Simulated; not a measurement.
**H_i (antibonding, by N) in Al3GaN4 (Pm), charge +1**

One charge state (+1) of a hydrogen interstitial in Al3GaN4 (Pm), run in a cell of 96 host atoms with 1 H put in.

Main program and level: unnamed code; plane-wave PAW DFT, PBEsol; relaxation and single points of a defect supercell at fixed charge in a uniform background.

## (1) The structure

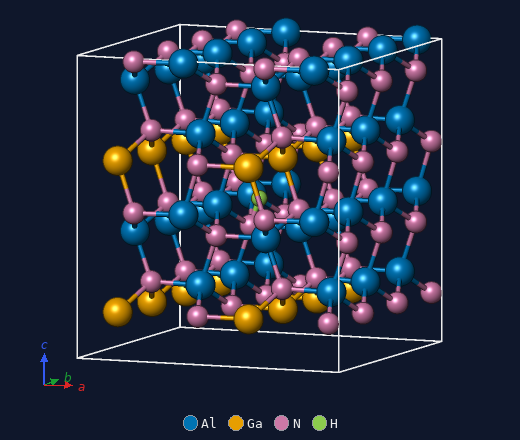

Start, viewed slightly off an axis; aluminium blue, gallium orange, nitrogen pink, hydrogen green. Some periodic images of atoms are drawn too.

The cell holds 97 atoms: 36 Al, 12 Ga, 48 N and 1 H. Cell: a = 10.087 Å, b = 9.390 Å, c = 10.836 Å, α = 90.0°, β = 90.0°, γ = 90.0°. It derives from Al3GaN4 (space group Pm). Nearest the centre at fractional (0.594, 0.500, 0.674): H97 at 0.00 Å, N78 at 1.03 Å, Al91 at 1.83 Å, Al75 at 1.83 Å, Al73 at 1.85 Å, N93 at 2.36 Å, N77 at 2.36 Å, N80 at 2.70 Å. The cell carries charge +1.

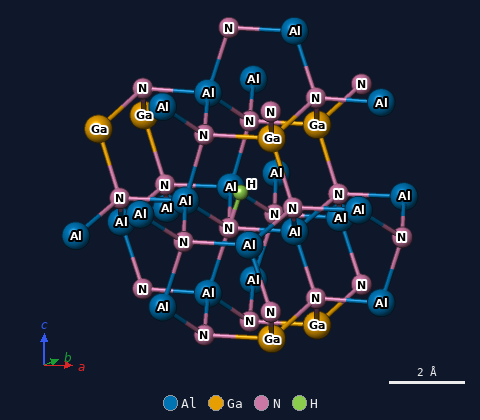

The atoms within 5 Å of the centre.

The host's dielectric constants go in as inputs: (4.99, 4.79, 4.80) for the electrons alone, (9.98, 8.63, 8.67) with the ions, from a response run on this crystal (DFPT, PBEsol) at that run's own cell.

The cell's shortest repeat is 9.4 Å.

## (2) Geometry, PBEsol

Random displacements of about 0.05 Å break the site symmetry at the start, so that the relaxation can reach a distorted minimum if there is one. Forces are taken at one point at (¼, ¼, ¼). The cell holds 1 electron fewer than the neutral one, with a uniform background that keeps it neutral on the whole.

Contents of qp1.relax/input.yaml:

```yaml
crystal:
  lattice:
    - [10.08692036, 0.0, 0.00025278]
    - [0.0, 9.39015678, 0.0]
    - [-0.00644816, 0.0, 10.83601904]
  atoms:
    - { symbol: Al, position: [0.25011429, 0.16666667, 0.08366547] }
    - { symbol: Al, position: [0.00045975, 0.16666667, 0.41740262] }
    - { symbol: Al, position: [0.00054363, 0.0, 0.16584607] }
    - { symbol: Ga, position: [0.24970976, 0.0, 0.33310101] }
    - { symbol: "N", position: [0.05558729, 0.0, 0.33316331] }
    - { symbol: "N", position: [0.06122767, 0.16666667, 0.08357752] }
    - { symbol: "N", position: [0.31256195, 0.16666667, 0.42009678] }
    - { symbol: "N", position: [0.31159516, 0.0, 0.16314772] }
    - { symbol: Al, position: [0.25011429, 0.16666667, 0.58366547] }
    - { symbol: Al, position: [0.00045975, 0.16666667, 0.91740262] }
    - { symbol: Al, position: [0.00054363, 0.0, 0.66584607] }
    - { symbol: Ga, position: [0.24970976, 0.0, 0.83310101] }
    - { symbol: "N", position: [0.05558729, 0.0, 0.83316331] }
    - { symbol: "N", position: [0.06122767, 0.16666667, 0.58357752] }
    - { symbol: "N", position: [0.31256195, 0.16666667, 0.92009678] }
    - { symbol: "N", position: [0.31159516, 0.0, 0.66314772] }
    - { symbol: Al, position: [0.25011429, 0.5, 0.08366547] }
    - { symbol: Al, position: [0.00045975, 0.5, 0.41740262] }
    - { symbol: Al, position: [0.00054363, 0.33333333, 0.16584607] }
    - { symbol: Ga, position: [0.24970976, 0.33333333, 0.33310101] }
    - { symbol: "N", position: [0.05558729, 0.33333333, 0.33316331] }
    - { symbol: "N", position: [0.06122767, 0.5, 0.08357752] }
    - { symbol: "N", position: [0.31256195, 0.5, 0.42009678] }
    - { symbol: "N", position: [0.31159516, 0.33333333, 0.16314772] }
    - { symbol: Al, position: [0.25011429, 0.5, 0.58366547] }
    - { symbol: Al, position: [0.00045975, 0.5, 0.91740262] }
    - { symbol: Al, position: [0.00054363, 0.33333333, 0.66584607] }
    - { symbol: Ga, position: [0.24970976, 0.33333333, 0.83310101] }
    - { symbol: "N", position: [0.05558729, 0.33333333, 0.83316331] }
    - { symbol: "N", position: [0.06122767, 0.5, 0.58357752] }
    - { symbol: "N", position: [0.31256195, 0.5, 0.92009678] }
    - { symbol: "N", position: [0.31159516, 0.33333333, 0.66314772] }
    - { symbol: Al, position: [0.25011429, 0.83333333, 0.08366547] }
    - { symbol: Al, position: [0.00045975, 0.83333333, 0.41740262] }
    - { symbol: Al, position: [0.00054363, 0.66666667, 0.16584607] }
    - { symbol: Ga, position: [0.24970976, 0.66666667, 0.33310101] }
    - { symbol: "N", position: [0.05558729, 0.66666667, 0.33316331] }
    - { symbol: "N", position: [0.06122767, 0.83333333, 0.08357752] }
    - { symbol: "N", position: [0.31256195, 0.83333333, 0.42009678] }
    - { symbol: "N", position: [0.31159516, 0.66666667, 0.16314772] }
    - { symbol: Al, position: [0.25011429, 0.83333333, 0.58366547] }
    - { symbol: Al, position: [0.00045975, 0.83333333, 0.91740262] }
    - { symbol: Al, position: [0.00054363, 0.66666667, 0.66584607] }
    - { symbol: Ga, position: [0.24970976, 0.66666667, 0.83310101] }
    - { symbol: "N", position: [0.05558729, 0.66666667, 0.83316331] }
    - { symbol: "N", position: [0.06122767, 0.83333333, 0.58357752] }
    - { symbol: "N", position: [0.31256195, 0.83333333, 0.92009678] }
    - { symbol: "N", position: [0.31159516, 0.66666667, 0.66314772] }
    - { symbol: Al, position: [0.75011429, 0.16666667, 0.08366547] }
    - { symbol: Al, position: [0.50045975, 0.16666667, 0.41740262] }
    - { symbol: Al, position: [0.50054363, 0.0, 0.16584607] }
    - { symbol: Ga, position: [0.74970976, 0.0, 0.33310101] }
    - { symbol: "N", position: [0.55558729, 0.0, 0.33316331] }
    - { symbol: "N", position: [0.56122767, 0.16666667, 0.08357752] }
    - { symbol: "N", position: [0.81256195, 0.16666667, 0.42009678] }
    - { symbol: "N", position: [0.81159516, 0.0, 0.16314772] }
    - { symbol: Al, position: [0.75011429, 0.16666667, 0.58366547] }
    - { symbol: Al, position: [0.50045975, 0.16666667, 0.91740262] }
    - { symbol: Al, position: [0.50054363, 0.0, 0.66584607] }
    - { symbol: Ga, position: [0.74970976, 0.0, 0.83310101] }
    - { symbol: "N", position: [0.55558729, 0.0, 0.83316331] }
    - { symbol: "N", position: [0.56122767, 0.16666667, 0.58357752] }
    - { symbol: "N", position: [0.81256195, 0.16666667, 0.92009678] }
    - { symbol: "N", position: [0.81159516, 0.0, 0.66314772] }
    - { symbol: Al, position: [0.75011429, 0.5, 0.08366547] }
    - { symbol: Al, position: [0.50045975, 0.5, 0.41740262] }
    - { symbol: Al, position: [0.50054363, 0.33333333, 0.16584607] }
    - { symbol: Ga, position: [0.74970976, 0.33333333, 0.33310101] }
    - { symbol: "N", position: [0.55558729, 0.33333333, 0.33316331] }
    - { symbol: "N", position: [0.56122767, 0.5, 0.08357752] }
    - { symbol: "N", position: [0.81256195, 0.5, 0.42009678] }
    - { symbol: "N", position: [0.81159516, 0.33333333, 0.16314772] }
    - { symbol: Al, position: [0.75011429, 0.5, 0.58366547] }
    - { symbol: Al, position: [0.50045975, 0.5, 0.91740262] }
    - { symbol: Al, position: [0.50054363, 0.33333333, 0.66584607] }
    - { symbol: Ga, position: [0.74970976, 0.33333333, 0.83310101] }
    - { symbol: "N", position: [0.55558729, 0.33333333, 0.83316331] }
    - { symbol: "N", position: [0.56122767, 0.5, 0.58357752] }
    - { symbol: "N", position: [0.81256195, 0.5, 0.92009678] }
    - { symbol: "N", position: [0.81159516, 0.33333333, 0.66314772] }
    - { symbol: Al, position: [0.75011429, 0.83333333, 0.08366547] }
    - { symbol: Al, position: [0.50045975, 0.83333333, 0.41740262] }
    - { symbol: Al, position: [0.50054363, 0.66666667, 0.16584607] }
    - { symbol: Ga, position: [0.74970976, 0.66666667, 0.33310101] }
    - { symbol: "N", position: [0.55558729, 0.66666667, 0.33316331] }
    - { symbol: "N", position: [0.56122767, 0.83333333, 0.08357752] }
    - { symbol: "N", position: [0.81256195, 0.83333333, 0.42009678] }
    - { symbol: "N", position: [0.81159516, 0.66666667, 0.16314772] }
    - { symbol: Al, position: [0.75011429, 0.83333333, 0.58366547] }
    - { symbol: Al, position: [0.50045975, 0.83333333, 0.91740262] }
    - { symbol: Al, position: [0.50054363, 0.66666667, 0.66584607] }
    - { symbol: Ga, position: [0.74970976, 0.66666667, 0.83310101] }
    - { symbol: "N", position: [0.55558729, 0.66666667, 0.83316331] }
    - { symbol: "N", position: [0.56122767, 0.83333333, 0.58357752] }
    - { symbol: "N", position: [0.81256195, 0.83333333, 0.92009678] }
    - { symbol: "N", position: [0.81159516, 0.66666667, 0.66314772] }
    - { symbol: H, position: [0.594328, 0.5, 0.673673] }
  host:
    repeats: [2, 3, 2]
    atoms:
      - { symbol: Al, position: [0.50022857, 0.5, 0.16733093] }
      - { symbol: Al, position: [0.00091951, 0.5, 0.83480524] }
      # ... 6 more atoms of the perfect host
total_charge: 1
basis:
  ecutwfc: 420
  xc_grid: 2
hamiltonian:
  xc: pbesol
kpoints:
  mp_grid: { grid: [1, 1, 1], shift: [0.25, 0.25, 0.25] }
scf:
  occupations: { method: fixed }
  max_iter: 60
output:
  forces: true
  charged_corrections:
    epsilon: [4.99, 4.79, 4.8]
    static_epsilon: [9.98, 8.63, 8.67]
    defect_position: [0.594328, 0.5, 0.673673]
relax:
  f_tol: 0.02
  max_steps: 80
  random_displacement: { amplitude: 0.05, seed: 6400 }
checkpoint:
  write: "../qp1.relax.run"
  compress: false
  write_wavefunctions: true
  write_every: 100000
```

On the command line:

```console
> dft run input.yaml --threads 4 --pin off --max-ram 7536MiB --backend cpu --events-out ev --progress --plain --runs-dir out
```

Numbers of over 12 decimals in the logs are rounded to 6 here.

The program printed:

```text
[... repeated set-up lines and file paths are left out, and long positions are rounded to six places ...]
Engine: dft, aarch64-unknown-linux-gnu
Pseudopotentials: kind: paw
Pseudopotential: Al, paw, valence charge 3, recommended cutoff 420 eV (normal), Al.paw
Pseudopotential: Ga, paw, valence charge 13, recommended cutoff 420 eV (normal), Ga.paw
Pseudopotential: N, paw, valence charge 5, recommended cutoff 420 eV (normal), N.paw
Pseudopotential: H, paw, valence charge 1, recommended cutoff 420 eV (normal), H.paw
Functional definition: PBEsol
  exchange = pbesol_x
  correlation = pbesol_c
Crystal: 97 atoms, lattice volume = 1026.364 Å³
Basis set: ecut = 420 eV, 20007 PW (Γ), exchange–correlation on 144×128×150 points (8 copies of the dense FFT grid, shifted against one another)
Bands: 349, of which v1, the nominal top of the filled ones, is band 252 counted from 1 (251 counted from 0)
Symmetry: 1 space group operations
k-points: 1
Non-local potential: Al, projectors of the file, l = 0: 2, l = 1: 2, l = 2: 1
Non-local potential: Ga, projectors of the file, l = 0: 2, l = 1: 2, l = 2: 3, l = 3: 1
Non-local potential: N, projectors of the file, l = 0: 2, l = 1: 2, l = 2: 1
Non-local potential: H, projectors of the file, l = 0: 2, l = 1: 1
PAW form: soft (Blöchl's): semilocal exchange-correlation on the pseudo side does not see the compensation charge
PAW frozen core: Al, regenerated for the run's functional, and the local potential with it (the file was generated under x = pbe(κ = 0.804, μ = 0.219515), c = pbe(β = 0.066725))
PAW frozen core: Ga, regenerated for the run's functional, and the local potential with it (the file was generated under x = pbe(κ = 0.804, μ = 0.219515), c = pbe(β = 0.066725))
PAW frozen core: N, regenerated for the run's functional, and the local potential with it (the file was generated under x = pbe(κ = 0.804, μ = 0.219515), c = pbe(β = 0.066725))
PAW one-centre angular grid: Al, 110 points (default); XC on 64 Gauss nodes
PAW one-centre angular grid: Ga, 590 points (default); XC on 64 Gauss nodes
PAW one-centre angular grid: N, 110 points (default); XC on 64 Gauss nodes
PAW one-centre angular grid: H, 110 points (default); XC on 64 Gauss nodes
Initial density: superposition of atomic densities (neutral atoms scaled as one to the charged cell's electrons: chi_scale 0, normalization atom), corrected by the library's trained network
Initial wavefunctions: pseudopotential atomic-orbital guess
Functional: x = pbesol(κ = 0.804, μ = 0.123457), c = pbesol(β = 0.046)
SCF iter   1: F=—  HF=-82108.956415 eV  |F-HF|=—  |Δ(HF+E_count)|=         —  Δρ=9.75e-3  dr2=1.39e0  ethr=1.77e-3  ⟨swp⟩=4.0  Hψ=1164  notcnv=0  defer=95
preconditioner: auto → Resta (q_TF=auto, 2.423 Å⁻¹)  ε∞=4.1  [insulator: Δε(μ)=3.820 eV  Ē_g=14.754 eV  n_scr=252 (ndim 8)  ℏωp=26.0 eV  f_vac=0.000  ε∞_Penn≈4.1]
SCF iter   2: F=—  HF=-82108.562750 eV  |F-HF|=—  |Δ(HF+E_count)|=   3.94e-1  Δρ=2.19e-3  dr2=1.25e-1  ethr=2.77e-4  ⟨swp⟩=3.0  Hψ=647  notcnv=0  defer=95
SCF iter   3: F=—  HF=-82108.522152 eV  |F-HF|=—  |Δ(HF+E_count)|=   4.06e-2  Δρ=1.19e-3  dr2=3.14e-2  ethr=2.48e-5  ⟨swp⟩=3.0  Hψ=513  notcnv=0  defer=95
SCF iter   4: F=—  HF=-82108.512812 eV  |F-HF|=—  |Δ(HF+E_count)|=   9.34e-3  Δρ=5.36e-4  dr2=2.78e-3  ethr=6.23e-6  ⟨swp⟩=3.0  Hψ=513  notcnv=0  defer=95
SCF iter   5: F=—  HF=-82108.509734 eV  |F-HF|=—  |Δ(HF+E_count)|=   3.08e-3  Δρ=1.76e-4  dr2=4.04e-4  ethr=5.51e-7  ⟨swp⟩=2.0  Hψ=463  notcnv=0  defer=95
SCF iter   6: F=—  HF=-82108.509585 eV  |F-HF|=—  |Δ(HF+E_count)|=   1.49e-4  Δρ=4.92e-5  dr2=3.36e-5  ethr=8.01e-8  ⟨swp⟩=2.0  Hψ=509  notcnv=0  defer=95
SCF iter   7: F=-82108.509577 eV  HF=-82108.509581 eV  |F-HF|=4.18e-6  |Δ(HF+E_count)|=   3.99e-6  Δρ=2.76e-5  dr2=7.58e-6  ethr=1.98e-9  ⟨swp⟩=4.0  Hψ=1001  notcnv=0
SCF 1 converged in 7 iterations: F = -82108.509577 eV  dr2 = 7.58e-6
  greatest PAW one-centre occupation: 0.996 electrons in one spin orbital (limit 2), on the Ga atom at site 59 (counted from 0), in its partial waves of l = 2
relax step   1: F+E_penalty+E_count = -82108.50957698 eV  Δ(F+E_penalty+E_count) = +0.000e0 eV  max|allowed force component| = 4.301e0 eV/Å  Δτ_max = 0.0000 Å  (7 SCF iters, dr2 threshold 1.00e-5 eV, accepted)
[... the SCF cycles and remarks between the steps are left out from here to the last step ...]
relax step   2: F+E_penalty+E_count = -82111.08897175 eV  Δ(F+E_penalty+E_count) = -2.579e0 eV  max|allowed force component| = 1.685e0 eV/Å  Δτ_max = 0.1101 Å  (6 SCF iters, dr2 threshold 1.00e-4 eV, accepted)
relax step   3: F+E_penalty+E_count = -82111.43005328 eV  Δ(F+E_penalty+E_count) = -3.411e-1 eV  max|allowed force component| = 7.079e0 eV/Å  Δτ_max = 0.2000 Å  (7 SCF iters, dr2 threshold 1.00e-4 eV, accepted)
relax step   4: F+E_penalty+E_count = -82112.01028299 eV  Δ(F+E_penalty+E_count) = -5.802e-1 eV  max|allowed force component| = 6.889e-1 eV/Å  Δτ_max = 0.1948 Å  (5 SCF iters, dr2 threshold 1.00e-4 eV, accepted)
relax step   5: F+E_penalty+E_count = -82112.02316555 eV  Δ(F+E_penalty+E_count) = -1.288e-2 eV  max|allowed force component| = 4.359e-2 eV/Å  Δτ_max = 0.0204 Å  (4 SCF iters, dr2 threshold 2.97e-5 eV, accepted)
relax step   6: F+E_penalty+E_count = -82112.02399358 eV  Δ(F+E_penalty+E_count) = -8.280e-4 eV  max|allowed force component| = 3.125e-2 eV/Å  Δτ_max = 0.0229 Å  (6 SCF iters, accepted)
SCF iter   1: F=—  HF=-82112.026752 eV  |F-HF|=—  |Δ(HF+E_count)|=         —  Δρ=2.07e-4  dr2=2.64e-4  ethr=2.83e-7  ⟨swp⟩=5.0  Hψ=760  notcnv=0  defer=95
SCF iter   2: F=—  HF=-82112.026692 eV  |F-HF|=—  |Δ(HF+E_count)|=   5.92e-5  Δρ=1.06e-4  dr2=6.60e-5  ethr=5.25e-8  ⟨swp⟩=2.0  Hψ=551  notcnv=0  defer=93
SCF iter   3: F=—  HF=-82112.024196 eV  |F-HF|=—  |Δ(HF+E_count)|=   2.50e-3  Δρ=3.06e-5  dr2=8.90e-6  ethr=1.31e-8  ⟨swp⟩=2.0  Hψ=509  notcnv=0  defer=92
SCF iter   4: F=—  HF=-82112.024195 eV  |F-HF|=—  |Δ(HF+E_count)|=   1.77e-6  Δρ=7.48e-6  dr2=3.80e-7  ethr=1.77e-9  ⟨swp⟩=2.0  Hψ=509  notcnv=0  defer=92
SCF iter   5: F=-82112.024195 eV  HF=-82112.024195 eV  |F-HF|=3.71e-8  |Δ(HF+E_count)|=   6.52e-9  Δρ=2.07e-6  dr2=4.28e-8  ethr=1.98e-11  ⟨swp⟩=4.0  Hψ=977  notcnv=0
SCF 7 converged in 5 iterations: F = -82112.024195 eV  dr2 = 4.28e-8
relax step   7: F+E_penalty+E_count = -82112.02419460 eV  Δ(F+E_penalty+E_count) = -2.010e-4 eV  max|allowed force component| = 1.004e-2 eV/Å  Δτ_max = 0.0081 Å  (5 SCF iters, accepted)
NSCF: frozen V_eff on 1 k-points
the band table was solved once a step of the walk had ended and its energy, with any forces and stress, was formed, with the checks that follow a solve (1609 applications of the Hamiltonian). They found nothing against the state; [...]
SCF converged after 5 iterations
Free energy (F): -82112.024195 eV
Harris-Foulkes:  -82112.024195 eV  (|F-HF|=3.71e-8)
Internal energy: -82112.024195 eV  (E = F + TS)
E sigma→0 (E₀):  -82112.024195 eV
Fermi energy:    7.561771 eV
--- Per-component energies (eV) ---
  E_band       = 271.909211
  E_kinetic    = 8678.085589
  E_local      = -38017.242810  (includes V_loc(G=0)·N_el)
  E_nonlocal   = 7710.363109
  E_hartree    = 16731.503645
  E_xc         = -5157.156065
  E_vxc        = -5475.392531  (∫ρ·V_xc dr)
  E_paw        = -45711.809162  (= ΣΔE_a)
  E_vpaw       = -6086.917230  (= ΣTr[D̂ρ^β])
  E_aug_tail   = 0.002375  (compensation charges beyond the density's cutoff)
  E_ewald      = -26358.164357
  E_core_change = 12.393482  (= ΣΔE_core)
  E_smearing   = -0.000000  (= −TS)
  E_closure    = 0.000000  (closes the sum)
  E_deformation_potential = 17.420058  (in the stress; not in F)
  Σ components = -82112.024195   (vs F -82112.024195, Δ=0.00e0)
--- Forces (eV/Å), atoms counted from 1 ---
  atom   1  Al     0.00008630    -0.00056333    -0.00015846
  atom   2  Al    -0.00073538     0.00065241    -0.00023944
  [... 70 atoms left out ...]
  atom  73  Al    -0.00279912     0.00004984    -0.00053375
  atom  74  Al     0.00186899     0.00014829    -0.00342178
  atom  75  Al     0.00234568    -0.00293638     0.00013966
  [... 1 atom left out ...]
  atom  77  N      0.00148159     0.00166012    -0.00105815
  atom  78  N     -0.00590205     0.00039875     0.01004467
  [... 1 atom left out ...]
  atom  80  N      0.00136703     0.00019724     0.00118679
  [... 10 atoms left out ...]
  atom  91  Al     0.00277997     0.00266243    -0.00057605
  [... 1 atom left out ...]
  atom  93  N      0.00143196    -0.00135592    -0.00015980
  [... 2 atoms left out ...]
  atom  96  N      0.00136066     0.00007130     0.00114950
  atom  97  H      0.00222716    -0.00050358     0.00556641
  max |Σ_I F_I| component: 2.71e-5 eV/Å
--- Charged-cell corrections in eV (Makov–Payne, q = +1.000 e, ε = [9.980, 8.630, 8.670]) ---
  F (periodic)     = -82112.024195  (uncorrected; the corrections below are reported, never added to it)
  E_corr1          = +0.221687  (monopole, q²α_M/2ε̄L, of the cell on which ε is isotropic)
  F Makov-Payne    = -82111.802508  (F + E_corr1; no measured alignment; for a localised charge, not one spread in a band: unchecked)
  no potential alignment in this run, which stands beside a crystal: run the host's input off dft write-host-input, and read the two finished runs by dft place-levels (neither reads a slab, a wire or a sheet, whose cell leaves a vacuum)
--- Band table (eV) ---
  k-point 0: bands = ["-8.4634", "-7.3928", "-7.1241", "-7.0709", [... 341 left out ...] "17.4453", "17.4694", "17.5068", "17.5718"]
--- Relaxed structure (7 steps of the walk, 7 accepted, 0 SCFs on fresh bases) ---
  F+E_penalty+E_count = -82112.02419460 eV   max|allowed force component| = 1.004e-2 eV/Å
  atoms:
    - { symbol: Al, position: [0.249638, 0.166651, 0.083980] }
    - { symbol: Al, position: [-0.000163, 0.166377, 0.416723] }
    [... 70 atoms left out ...]
    - { symbol: Al, position: [0.764352, 0.499902, 0.580204] }
    - { symbol: Al, position: [0.498516, 0.499977, 0.918421] }
    - { symbol: Al, position: [0.491854, 0.319250, 0.667604] }
    [... 1 atom left out ...]
    - { symbol: N, position: [0.554495, 0.334055, 0.831083] }
    - { symbol: N, position: [0.565062, 0.499939, 0.594056] }
    [... 1 atom left out ...]
    - { symbol: N, position: [0.811521, 0.332778, 0.662618] }
    [... 10 atoms left out ...]
    - { symbol: Al, position: [0.491850, 0.680688, 0.667598] }
    [... 1 atom left out ...]
    - { symbol: N, position: [0.554517, 0.665882, 0.831069] }
    [... 2 atoms left out ...]
    - { symbol: N, position: [0.811503, 0.667052, 0.662610] }
    - { symbol: H, position: [0.592530, 0.499980, 0.687941] }
```

Run time: 2.1 min. Hardware: 4 threads of Arm Neoverse V1, shared host; peak memory 2.2 GiB.

[end of part 1 of 2]

[Logs are printed without paths, hosts, clocks, repeated set-up lines and the standing remarks that a program may print on its own settings, such as how far it seeks lower states.]

[Hosts, paths, dates, database ids (printed as entryN), source tags and the programs' standing remarks are cut or masked in the printed files.]

[A defect's name tells the site on which it was built; relaxed atoms can leave that site.]

[For some hosts the program warned that the k-mesh of the response run may be too coarse for force constants and the static dielectric constant; such warnings are not shown here.]
